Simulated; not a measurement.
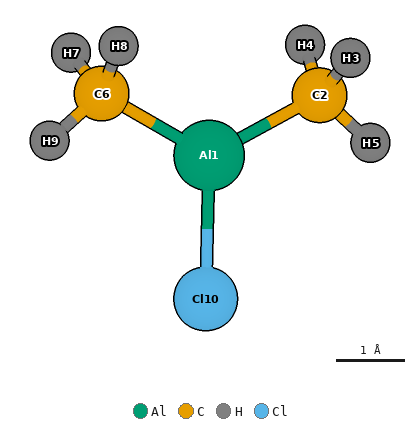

Figure 1. The input geometry (ball-and-stick view, seen at a tilt; atoms are numbered from 1 in the order of the input). Sticks mark near contacts. Bond lengths as drawn: Al–C 1.96 Å, Al–Cl 2.13 Å and C–H 1.11 Å.

**Run report: C2H6AlCl, single-point calculation**

- system: C2H6AlCl, multiplicity 5
- method: UKS B97/cc-pVDZ

Some settings of this run were made unusual or wrong on purpose. The geometry comes from this level: PBE-D4/def2-SVP. Figures and captions count atoms from 1; the log counts them from 0 in places.

## The input
```yaml
crystal:
  periodic: [false, false, false]
  atoms:
    - {symbol: Al, position_ang: [-0.320995, -0.548957, -0.001108]}
    - {symbol: C, position_ang: [1.634524, -0.639120, -0.001824]}
    - {symbol: H, position_ang: [2.046122, -0.188134, 0.927157]}
    - {symbol: H, position_ang: [2.058061, -0.056379, -0.848056]}
    - {symbol: H, position_ang: [2.013798, -1.677834, -0.073600]}
    - {symbol: C, position_ang: [-1.357700, 1.111603, 0.005474]}
    - {symbol: H, position_ang: [-1.195662, 1.674739, -0.939313]}
    - {symbol: H, position_ang: [-1.032286, 1.781362, 0.830294]}
    - {symbol: H, position_ang: [-2.446312, 0.933919, 0.112018]}
    - {symbol: Cl, position_ang: [-1.399560, -2.391199, -0.011031]}
basis:
  gaussian: {orbitals: cc-pVDZ}
magnetization: {spin_polarized: true, initial_magnetization: 4}
hamiltonian: {xc: {name: B97}}
scf: {lower_state_search: off}
output: {forces: true}
```

Launch command:
```bash
dft run in.yaml --threads 4 --pin off --events-out ev --progress --plain --max-ram 3916MiB
```

## Output
```
Functional definition: B97
  name "B97"
  cite "Becke, J. Chem. Phys. 107, 8554 (1997) doi:10.1063/1.475007"
  parameter cx = 0.1943
  parameter cx0 = 0.8094
  parameter cx1 = 0.5073
  parameter cx2 = 0.7481
  parameter css0 = 0.1737
  parameter css1 = 2.3487
  parameter css2 = -2.4868
  parameter cos0 = 0.9454
  parameter cos1 = 0.7471
  parameter cos2 = -4.5961
  exchange = spin_sum(e_x_unif_s*poly(b97_u_x, cx0, cx1, cx2)) + cx*exact_x
  correlation = spin_sum(e_c_pw_same_spin*poly(b97_u_same, css0, css1, css2))
      + integral(e_c_pw_opposite_spin*poly(b97_u_opposite, cos0, cos1, cos2))
these checks for a lower state are left out or cut short: stability, starts, cluster_reference, orbital_swaps, neighbouring_geometries, increment
896 factors; integrals over basis functions are off by at most 1.0e-3 eV
mean field evaluation 1: about -21254.8549 eV, gradient 5.5e1 eV
mean field evaluation 2: about -21175.6630 eV, gradient 1.2e2 eV
mean field evaluation 4: about -21277.4899 eV, gradient 9.9e0 eV
mean field evaluation 8: about -21278.5783 eV, gradient 6.4e-1 eV
mean field evaluation 16: about -21278.5839 eV, gradient 5.4e-3 eV
mean field evaluation 32: about -21278.5977 eV, gradient 2.7e-5 eV
mean field -21278.59769512 eV, -781.9740421440 hartree, gradient 1.9e-6 eV, S^2 6.007035; 0 other end points of the search recorded, 0 dependent functions left out
the calculation of the forces begins
reference -21278.59773815 eV, -781.9740437254 hartree; 26, 22 occupied and 68, 72 virtual orbitals, 896 factors
Total energy: -21278.59773815 eV, -781.9740437254 hartree
Atom 0 at    -0.320995    -0.548957    -0.001108 Å, force    -0.233319    -0.395720    -0.301337 eV/Å
Atom 1 at     1.634524    -0.639120    -0.001824 Å, force     5.920815     0.162316     0.257313 eV/Å
Atom 2 at     2.046122    -0.188134     0.927157 Å, force    -0.672580    -0.017018     0.381075 eV/Å
Atom 3 at     2.058061    -0.056379    -0.848056 Å, force    -0.776801     0.064503    -0.455092 eV/Å
Atom 4 at     2.013798    -1.677834    -0.073600 Å, force    -0.814135    -0.188546    -0.033656 eV/Å
Atom 5 at    -1.357700     1.111603     0.005474 Å, force    -2.763546     5.222728     0.038091 eV/Å
Atom 6 at    -1.195662     1.674739    -0.939313 Å, force     0.377431    -0.661941    -0.427363 eV/Å
Atom 7 at    -1.032286     1.781362     0.830294 Å, force     0.376511    -0.592783     0.420587 eV/Å
Atom 8 at    -2.446312     0.933919     0.112018 Å, force     0.234359    -0.783398     0.073855 eV/Å
Atom 9 at    -1.399560    -2.391199    -0.011031 Å, force    -1.648735    -2.810141     0.046527 eV/Å
Dipole moment:     0.277813     0.475258    -0.036182 e Å
Checks for a lower state left out: stability, starts, cluster_reference, orbital_swaps, neighbouring_geometries, increment
```

## Outcome

| quantity | value |
| --- | --- |
| outcome | converged |
| total energy | −21278.5977 eV |
| ⟨S²⟩ | 6.007 |
| largest force (length of the vector) | 5.929 eV/Å |
| dipole moment | 2.65 D |
| hardware | 4 threads of Arm Neoverse V1, 95 GiB of memory available, shared host |
| wall time | 6.5 s (CPU time 23 s) |
| peak memory | 0.24 GiB |

## What went wrong

The input was spoiled on purpose: spin. The run converged all the same; its numbers are those of the faulty input and shouldn't be used.
